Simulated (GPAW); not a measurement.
# Polarisability and absorbance of two-dimensional TiSe2 (model structure)

Wanted: the polarisability per area and the absorbance of a TiSe2 (model structure) sheet. The structure is a model built here, which may or may not match a known phase. The cell given below was relaxed beforehand with the unnamed code.

Calculated with GPAW 26.7.0; DFT, PBE, plane-wave PAW (GPAW data sets), scalar-relativistic, RPA, optical limit.

**1. Set-up**

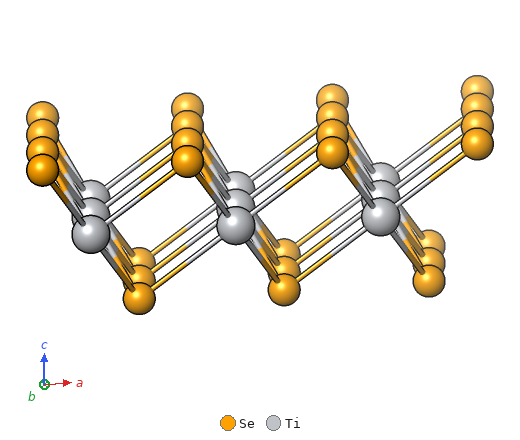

Start, viewed nearly edge on; selenium orange, titanium light grey. 3×3×1 cells are drawn. Bonds to atoms that aren't drawn are left out. Some periodic images of atoms are drawn too.

The cell holds 3 atoms: 2 Se and 1 Ti. Its edges and angles: a = 3.537 Å, b = 3.537 Å, c = 19.415 Å, α = 90.0°, β = 90.0°, γ = 60.0°. All Te replaced by Se in a single layer of TiTe2. Vacuum lies along c.

**2. Ground state**

The self-consistent density comes first; it also tells whether there is a gap, which decides the occupations and the need for a Drude term.

This step: DFT, PBE, plane-wave PAW (GPAW data sets), scalar-relativistic, ground state (GPAW 26.7.0).

Input file gs.py:

```python
from ase import Atoms
from ase.dft.bandgap import bandgap
from gpaw import GPAW, PW, FermiDirac

atoms = Atoms(['Se', 'Se', 'Ti'],
              cell=[[3.53699601, 0.00000000, 0.00000000],
                    [1.76849801, 3.06312839, 0.00000000],
                    [0.00000000, 0.00000000, 19.41534880]],
              scaled_positions=[[1.00000000, 0.00000000, 0.57984641],
                                [0.66666667, 0.66666667, 0.42015359],
                                [0.33333333, 0.33333333, 0.50000000]],
              pbc=[True, True, False])
atoms.calc = GPAW(mode=PW(400), xc='PBE', kpts={'size': (7, 7, 1), 'gamma': True},
                  occupations=FermiDirac(0.05), maxiter=150, txt='gs.txt')
print('energy (eV)', atoms.get_potential_energy())
print('Fermi level (eV)', atoms.calc.get_fermi_level())
print('valence electrons', atoms.calc.get_number_of_electrons())
print('gap (eV)', bandgap(atoms.calc, output=None)[0])
print('direct gap (eV)', bandgap(atoms.calc, direct=True, output=None)[0])
atoms.calc.write('gs.gpw')
```

The run is started by

```bash
OMP_NUM_THREADS=1 python gs.py
```

Numbers of over 12 decimals in the logs are rounded to 6 here.

The program printed:

```text
__  _  _
 | _ |_)|_||  |
 |__||  | ||/\| - 26.7.0

Versions:
  Python: 3.12.14
  ASE:    3.29.0
  Numpy:  2.5.5
  Scipy:  1.18.1
  Libxc:  7.0.0

Input parameters:
  mode=PW(ecut=400.0),
  kpts=MonkhorstPack(size=(7, 7, 1), gamma=True),
  maxiter=150,
  occupations=Occupations(name='fermi-dirac', width=0.05, fixmagmom=False),
  xc=XC(name='PBE')

Diagonalizing LCAO Hamiltonian
Converting LCAO to pw mode

           Se

        Ti
             Se

Atoms  # Å, Bohr magnetons
|   | symbol |        x |        y |         z |    initial magnetic moments |
| 0 |     Se | 3.536996 | 0.000000 | 11.257920 | ( 0.0000,  0.0000,  0.0000) |
| 1 |     Se | 3.536996 | 2.042086 |  8.157428 | ( 0.0000,  0.0000,  0.0000) |
| 2 |     Ti | 1.768498 | 1.021043 |  9.707674 | ( 0.0000,  0.0000,  0.0000) |

Unit cell  # Å
| periodic |        x |        y |         z |   lengths |    angles |
|      yes | 3.536996 | 0.000000 |  0.000000 |  3.536996 | 90.000000 |
|      yes | 1.768498 | 3.063128 |  0.000000 |  3.536996 | 90.000000 |
|       no | 0.000000 | 0.000000 | 19.415349 | 19.415349 | 60.000000 |

Number of symmetries: 1
Symmetry operations  # r_c * U_cc + t_c -> r_c
|   | kind |            matrix            |
| 0 |  E   |  1, 0, 0,  0, 1, 0,  0, 0, 1 |

BZ-sampling:
  Number of BZ points: 49
  Number of IBZ points: 25

  Monkhorst-Pack size: [7, 7, 1]
  Monkhorst-Pack shift: [0, 0, 0]

K-points  # in reciprocal-cell coordinates
|     |                                coordinates |     weight |
|   0 | (  0.00000000,   0.00000000,   0.00000000) | 0.02040816 |
|   1 | (  0.00000000,   0.14285714,   0.00000000) | 0.04081633 |
|   2 | (  0.00000000,   0.28571429,   0.00000000) | 0.04081633 |
|   3 | (  0.00000000,   0.42857143,   0.00000000) | 0.04081633 |
|   4 | (  0.14285714,  -0.42857143,   0.00000000) | 0.04081633 |
|   5 | (  0.14285714,  -0.28571429,   0.00000000) | 0.04081633 |
|   6 | (  0.14285714,  -0.14285714,   0.00000000) | 0.04081633 |
|   7 | (  0.14285714,   0.00000000,   0.00000000) | 0.04081633 |
|   8 | (  0.14285714,   0.14285714,   0.00000000) | 0.04081633 |
|   9 | (  0.14285714,   0.28571429,   0.00000000) | 0.04081633 |
| ... |                                            |            |
|  24 | (  0.42857143,   0.42857143,   0.00000000) | 0.04081633 |

Plane wave coefficients: 3832
Cutoff: 400.0 eV

Spin-components: 1 (collinear spins)
Bands:           19
Projectors:      16
Spin-degeneracy: 2
Datatype:        complex128

Parallelization:
  kpt:    1
  domain: 1
  band:   1

Density:
  Valence electrons: 24.0
  Components: 1
  Grid points: [18 18 90]
  Charge: 0.0  # |e|

Potential:
  Grid points: [18 18 90]

species:
  Se:
    name:    Selenium
    id:
    Z:       34.0
    valence: 6
    core:    28
    charge:  0.0  # [|e|]
    compensation charges:
      type: gauss
      rc: 0.27  # [Å]
      lmax: 2
    cutoffs:
      filter: 1.77  # [Å]
      core: 2.67  # [Å]
    projectors
    | kind |    occ | energy [eV] | rcut [Å] |
    |   4s |  2.000 |     -17.277 |    0.847 |
    |   4p |  4.000 |      -6.512 |    1.005 |
    |    s |        |       9.935 |    0.847 |
    |    p |        |      20.699 |    1.005 |
    |    d |        |       0.000 |    0.847 |

    Using partial waves for Se as LCAO basis

  Ti:
    name:    Titanium
    id:
    Z:       22.0
    valence: 12
    core:    10
    charge:  0.0  # [|e|]
    compensation charges:
      type: gauss
      rc: 0.38  # [Å]
      lmax: 2
    cutoffs:
      filter: 2.23  # [Å]
      core: 1.02  # [Å]
    projectors
    | kind |    occ | energy [eV] | rcut [Å] |
    |   3s |  2.000 |     -62.623 |    1.270 |
    |   4s |  2.000 |      -4.466 |    1.270 |
    |   3p |  6.000 |     -38.862 |    1.058 |
    |   4p |  0.000 |      -1.466 |    1.058 |
    |   3d |  2.000 |      -4.258 |    1.058 |
    |    d |        |      22.953 |    1.058 |

    Using partial waves for Ti as LCAO basis

Reference energy: -155431.078543  # eV

eigensolver:
  PPCG
  Converge bands: occupied
  niter=2

density mixing:
  MSR1-Mixer
  Pratt-step length: 0.05
  Maximum mixing coefficient: 0.75
  Old densities: 10
  SVD Regularization: 0.005
  Good broyden scale: 1.0
  Trust region scale: 1.0
  Backstep threshold: 4.0
  History deletion threshold: 6.0
  Fourier metric: weight=20.0, sigma=0.015

occupation numbers:
  Fermi-Dirac:
    width: 0.0500  # eV

poisson solver:
  ecut: 3200.0  # eV

xc functional:
  name: PBE with 2 nearest neighbor stencil

convergence criteria:
- Maximum [total energy] change in last 3 cyles: 0.0005 eV / valence electron
- Maximum integral of absolute [dens]ity change: 0.0001 electrons / valence electron
- Maximum integral of absolute [eigenst]ate change: 4e-08 eV^2 / valence electron
maximum number of iterations: 150

SCF iterations
|iter     |      energy | eigst |  dens |
|iter:   1||  -17.357842 | -0.11 |       |
|iter:   2||  -17.211996 | -2.14 | -1.11 |
|iter:   3||  -16.953487 | -1.83 | -1.19 |
|iter:   4||  -16.928013 | -2.27 | -1.44 |
|iter:   5||  -16.936094 | -2.97 | -1.78 |
|iter:   6||  -16.932792c| -3.62 | -2.20 |
|iter:   7||  -16.932819c| -4.65 | -3.07 |
|iter:   8||  -16.932822c| -5.36 | -3.50 |
|iter:   9||  -16.932822c| -5.99 | -4.27c|
|iter:  10||  -16.932822c| -6.48 | -4.86c|
|iter:  11||  -16.932822c| -6.99 | -5.45c|
|iter:  12||  -16.932822c| -7.40c| -6.01c|

Converged in 12 steps
SCF loop duration: 31.820 s (2.652 s/step)
Energy contributions relative to reference atoms: (reference = -155431.078543)

Energy contributions:
  Kinetic:          22.250988
  Coulomb:         -23.929443
  Zero:             -0.039480
  External:          0.000000
  Xc:              -15.210714
  Entropy:          -0.008345
  Spinorbit:         0.000000
  ----------------------------
  Free energy:     -16.936995
  Extrapolated:    -16.932822

dipole moment: (-19.718342, -11.384390, 0.000143)  # |e|*Ang

Fermi level: -1.770
Eigenvalues  # (at kpt = [0.000, 0.000, 0.000])
| band index |      eig [eV] | occ [0-2] |
|          0 |       -59.397 |     2.000 |
|        ... |               |           |
|          2 |       -35.611 |     2.000 |
|          3 |       -35.611 |     2.000 |
|          4 |       -15.345 |     2.000 |
|          5 |       -14.429 |     2.000 |
|          6 |        -6.211 |     2.000 |
|          7 |        -3.910 |     2.000 |
|          8 |        -3.910 |     2.000 |
|          9 |        -3.151 |     2.000 |
|         10 |        -1.276 |     0.000 |
|         11 |        -1.276 |     0.000 |
|         12 |        -1.270 |     0.000 |
|         13 |        -1.270 |     0.000 |
|         14 |        -0.923 |     0.000 |
|         15 |         1.743 |     0.000 |
|         16 |         1.743 |     0.000 |
|         17 |         2.845 |     0.000 |
|         18 |         3.321 |     0.000 |

No gap
No difference between direct/indirect transitions
vacuum-level: 3.597  # V

--- standard output ---
energy (eV) -16.932822
Fermi level (eV) -1.769849
valence electrons 24.0
gap (eV) 0.0
direct gap (eV) 0.0
```

It took 33 s on 1 thread of Arm Neoverse V2, shared host; peak memory 0.21 GiB.

Read-outs, printed or worked out from the files:

| Item | Value |
| --- | --- |
| energy | -16.93 eV |
| Fermi energy | -1.770 eV |
| electrons | 24 |

There are states at the Fermi level within the smearing, so the occupations stay smeared and the carriers get a Drude term.

**3. Bands for the response**

At the fixed density, many empty bands are solved on the mesh of the response, since the spectrum sums over them.

This step: DFT, PBE, plane-wave PAW (GPAW data sets), scalar-relativistic, bands at fixed density (GPAW 26.7.0).

Input file nscf.py:

```python
from ase.dft.bandgap import bandgap
from gpaw import GPAW, FermiDirac

calc = GPAW('gs.gpw').fixed_density(kpts={'size': (24, 24, 1), 'gamma': True}, nbands=37, convergence={'bands': 31},
                                    occupations=FermiDirac(0.05), txt='nscf.txt')
print('gap (eV)', bandgap(calc, output=None)[0])
print('direct gap (eV)', bandgap(calc, direct=True, output=None)[0])
calc.write('full.gpw', mode='all')
```

The run is started by

```bash
OMP_NUM_THREADS=1 python nscf.py
```

The program printed:

```text
Diagonalizing LCAO Hamiltonian
Converting LCAO to pw mode
convergence criteria:
- Maximum integral of absolute [eigenst]ate change: 4e-08 eV^2 / valence electron
maximum number of iterations: 150

SCF iterations
|iter     |      energy | eigst |  dens |
|iter:   1||             | +2.54 |       |
|iter:   2||             | +1.20 |       |
|iter:   3||             | +0.19 |       |
|iter:   4||             | -0.85 |       |
|iter:   5||             | -1.99 |       |
|iter:   6||             | -2.91 |       |
|iter:   7||             | -3.94 |       |
|iter:   8||             | -4.83 |       |
|iter:   9||             | -5.81 |       |
|iter:  10||             | -6.65 |       |
|iter:  11||             | -7.41c|       |
SCF steps: 11
  __  _  _
 | _ |_)|_||  |
 |__||  | ||/\| - 26.7.0

Versions:
  Python: 3.12.14
  ASE:    3.29.0
  Numpy:  2.5.5
  Scipy:  1.18.1
  Libxc:  7.0.0

Input parameters:
  mode=PW(ecut=400.0),
  convergence={'bands': 31},
  gpts=array([18, 18, 90]),
  kpts=MonkhorstPack(size=(24, 24, 1), gamma=True),
  maxiter=150,
  nbands=37,
  occupations=Occupations(name='fermi-dirac', width=0.05, fixmagmom=False),
  parallel={},
  xc=XC(name='PBE')

--- standard output ---
gap (eV) 0.0
direct gap (eV) 0.0
```

The job ended after 10 min (1 thread; peak memory 1.1 GiB).

**4. Dielectric function, RPA**

Local fields let the induced charge screen the field inside the cell, which as a rule lowers ε, most along directions where the density is uneven.

This step: DFT, PBE, plane-wave PAW (GPAW data sets), scalar-relativistic, RPA, optical limit (GPAW 26.7.0).

Input file df.py:

```python
from gpaw.response.df import DielectricFunction

df = DielectricFunction('full.gpw', frequencies={'type': 'nonlinear', 'domega0': 0.03, 'omega2': 8},
                        ecut=50,
                        eta=0.1,
                        nbands=31,
                        truncation='2D',
                        rate=0.2,
                        txt='df.txt')
for direction in ['x', 'z']:
    df.get_polarizability(xc='RPA', direction=direction, filename=f'df_{direction}.csv')
```

The run is started by

```bash
OMP_NUM_THREADS=1 python df.py
```

The program printed:

```text
Using integrator: PointIntegrator
NonLinearFrequencyDescriptor(from 0.000 to 70.925 eV, 507 points)
Nonperiodic BCs:  [False False  True]
Using integrator: PointIntegrator
NonLinearFrequencyDescriptor(from 0.000 to 70.925 eV, 507 points)
Nonperiodic BCs:  [False False  True]
Using integrator: PointIntegrator

Calculating chi0 body with:
    Ground state adapter containing:
    Number of spins: 1
    Number of kpoints: 576
    Number of irreducible kpoints: 290
    Number of completely occupied states: 10
    Number of partially occupied states: 14

    Linear response parametrization:
    q_c: [0.0, 0.0, 0.0]
    Number of frequency points: 507
    Planewave cutoff: 50.0
    Number of bands: 31
    Number of planewaves: 167
    Broadening (eta): 0.1

Integrating chi0 body.

Symmetries of q_c:
    Direct symmetries (Uq -> q): 1
    Indirect symmetries (TUq -> q): 1
In total 2 allowed symmetries.

290 groups of equivalent kpoints. 49.652778% reduction.

Integral kind: spectral function

Calculating chi0 optical extensions with:
    Ground state adapter containing:
    Number of spins: 1
    Number of kpoints: 576
    Number of irreducible kpoints: 290
    Number of completely occupied states: 10
    Number of partially occupied states: 14

    Linear response parametrization:
    Number of frequency points: 507
    Planewave cutoff: 50.0
    Number of bands: 31
    Number of planewaves: 167
    Broadening (eta): 0.1
Integrating chi0 head and wings.

Symmetries of q_c:
    Direct symmetries (Uq -> q): 1
    Indirect symmetries (TUq -> q): 1
In total 2 allowed symmetries.

290 groups of equivalent kpoints. 49.652778% reduction.

Integral kind: spectral function wings

Calculating drude chi0 with:
    Number of frequency points:507
    Plasma frequency decay rate: 0.2 eV

    Ground state adapter containing:
    Number of spins: 1
    Number of kpoints: 576
    Number of irreducible kpoints: 290
    Number of completely occupied states: 10
    Number of partially occupied states: 14

Symmetries of q_c:
    Direct symmetries (Uq -> q): 1
    Indirect symmetries (TUq -> q): 1
In total 2 allowed symmetries.

290 groups of equivalent kpoints. 49.652778% reduction.

Integral kind: intraband
Plasma frequency:
[[1.3-0.j 0. +0.j 0. +0.j]
 [0. +0.j 1.3-0.j 0. +0.j]
 [0. +0.j 0. +0.j 0. -0.j]]
```

It took 1.8 min on 1 thread; peak memory 1 GiB.

This step gave:

```
strongest absorbance peak : 3.618 eV
peak absorbance           : 13.35 %
```

Some rows of df_x.csv (energy; Re and Im without local fields; Re and Im with them):

```text
0.000000, 86.492902, -0.000000, 85.852292, -0.000000
0.366838, 2.731388, 17.120679, 2.267121, 17.000419
0.747880, 9.695667, 8.864678, 9.054035, 8.536555
1.143969, 4.292278, 19.528373, 5.050421, 18.514858
1.556014, -4.283790, 5.511990, -4.612135, 5.710960
1.984998, -0.468422, 2.790536, -0.867737, 2.839836
2.431988, 2.139188, 3.704642, 1.786886, 3.609983
2.898142, 2.262212, 3.359897, 1.895658, 3.188000
3.384719, 3.566095, 5.432898, 3.143148, 5.024843
3.893091, -0.742054, 5.484680, -0.550536, 5.036820
4.424758, -0.792039, 4.575203, -0.507587, 4.362723
4.981356, -1.908855, 3.157031, -1.806286, 3.286003
5.564682, -1.772549, 1.897197, -1.868071, 1.947949
6.176709, -0.796291, 1.183710, -0.906210, 1.123226
6.819608, 0.166225, 0.884398, -0.005288, 0.843993
7.495775, 0.279815, 1.760987, 0.070691, 1.663373
8.207861, 0.365634, 1.872709, 0.110548, 1.658952
8.958808, 0.130563, 2.232133, -0.105662, 1.810389
9.751884, -0.730145, 2.548561, -0.638779, 1.963822
```

The absorbance of the free sheet, E ∥ x has structure finer than the step of the table below, so its rows give means over 0.5 eV, whole bins alone (the curve runs from 0.619 to 9.96 eV). Peaks (eV: height): 1.31: 12.5, 3.64: 13.3, 4.75: 11.5, 9.55: 11.0.

The absorbance of the free sheet, E ∥ x by photon energy; means over each step:

```
photon energy (eV)  absorbance of the free sheet, E ∥ x (%)
               1.0                                     8.28
               1.5                                     7.72
               2.0                                     4.03
               2.5                                     5.15
               3.0                                     6.01
               3.5                                     11.3
               4.0                                     10.7
               4.5                                     10.9
               5.0                                     9.51
               5.5                                     7.15
               6.0                                     4.47
               6.5                                     3.42
               7.0                                     4.41
               7.5                                     6.95
               8.0                                     7.41
               8.5                                     8.53
               9.0                                     9.44
               9.5                                     10.7
```

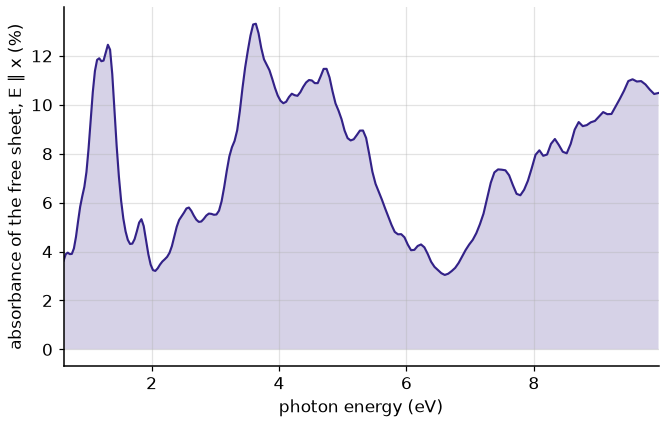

Absorbance of the free sheet, E ∥ x, plotted against photon energy.

The Im polarisability per area has structure finer than the step of the table below, so its rows give means over 1 eV, whole bins alone (the curve runs from 0.619 to 9.96 eV). Peaks (eV: height): E ∥ x 1.1: 18.5, 3.6: 6.73; E ∥ z 6.0: 0.0871, 7.2: 0.0980, 7.8: 0.121.

The Im polarisability per area by photon energy; means over each step:

```csv
photon energy (eV),E ∥ x (Å),E ∥ z (Å)
2,3.76,0.00527
3,3.82,0.00614
4,5.05,0.00941
5,3.39,0.0103
6,1.30,0.0506
7,1.11,0.0721
8,1.60,0.0958
9,1.84,0.0704
```

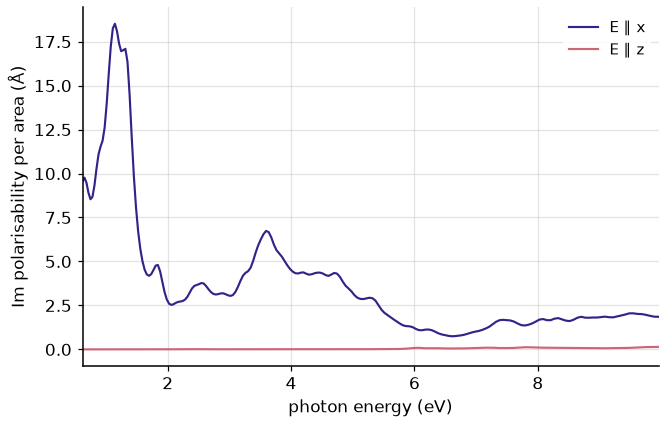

Im polarisability per area against photon energy.

The Re polarisability per area by photon energy:

| photon energy (eV) | E ∥ x (Å) | E ∥ z (Å) |
| --- | --- | --- |
| 1 | 10.9 | 0.383 |
| 2 | -0.669 | 0.391 |
| 3 | 2.20 | 0.393 |
| 4 | -0.517 | 0.407 |
| 5 | -1.80 | 0.427 |
| 6 | -1.23 | 0.476 |
| 7 | 0.185 | 0.474 |
| 8 | 0.236 | 0.430 |
| 9 | -0.109 | 0.467 |

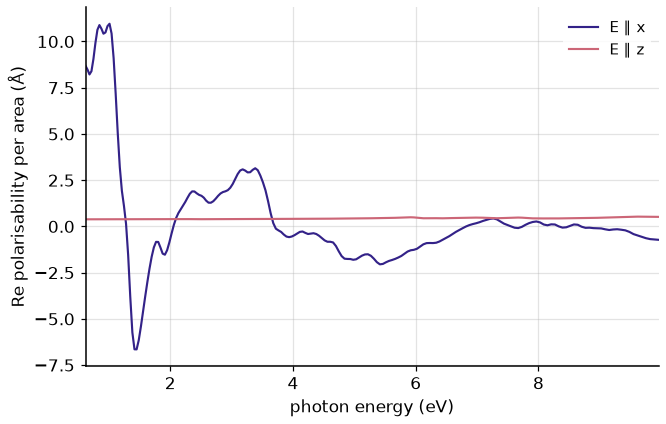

Re polarisability per area against photon energy.

**5. Outcome**

```
strongest absorbance peak : 3.62 eV
peak absorbance           : 13.3 %
```

What this shows: At this level (PBE, RPA) the TiSe2 sheet is metallic or nearly so and absorbs 3.8 % of green light at normal incidence. In the base run the highest peak of the absorbance, the carriers’ rise at the lowest energies apart, is 13.3 % of normally incident light, at 3.62 eV (E ∥ x, up to 10 eV). The carriers' damping of 0.2 eV is typed, not computed; it shapes the response at the lowest energies. The run has no spin polarisation; magnetic order or correlation, untested here, could change the spectrum. The sum runs over mesh points, so small or evenly spaced maxima can still be ripples of the mesh. The curves end at 10 eV, about where the summed bands run out. GPAW gives the polarisability directly, with the Coulomb interaction cut off across the sheet. In this version of GPAW the matrix elements of the optical limit are incomplete, which can lower ε − 1 by up to a tenth where first-row anions or d states rule, and shift it by more in d metals. GPAW's carrier term has the form −ωp²/(ω + i·rate)², which damps like twice the rate and fails at low energy, so the curves leave the lowest energies out.

[Machine, clock and banner lines and Python warnings are left out of the logs.]

[Logs are printed without paths, hosts, clocks, repeated set-up lines and the standing remarks that a program may print on its own settings, such as how far it seeks lower states.]

[Hosts, paths, dates, database ids (printed as entryN), source tags and the programs' standing remarks are cut or masked in the printed files.]
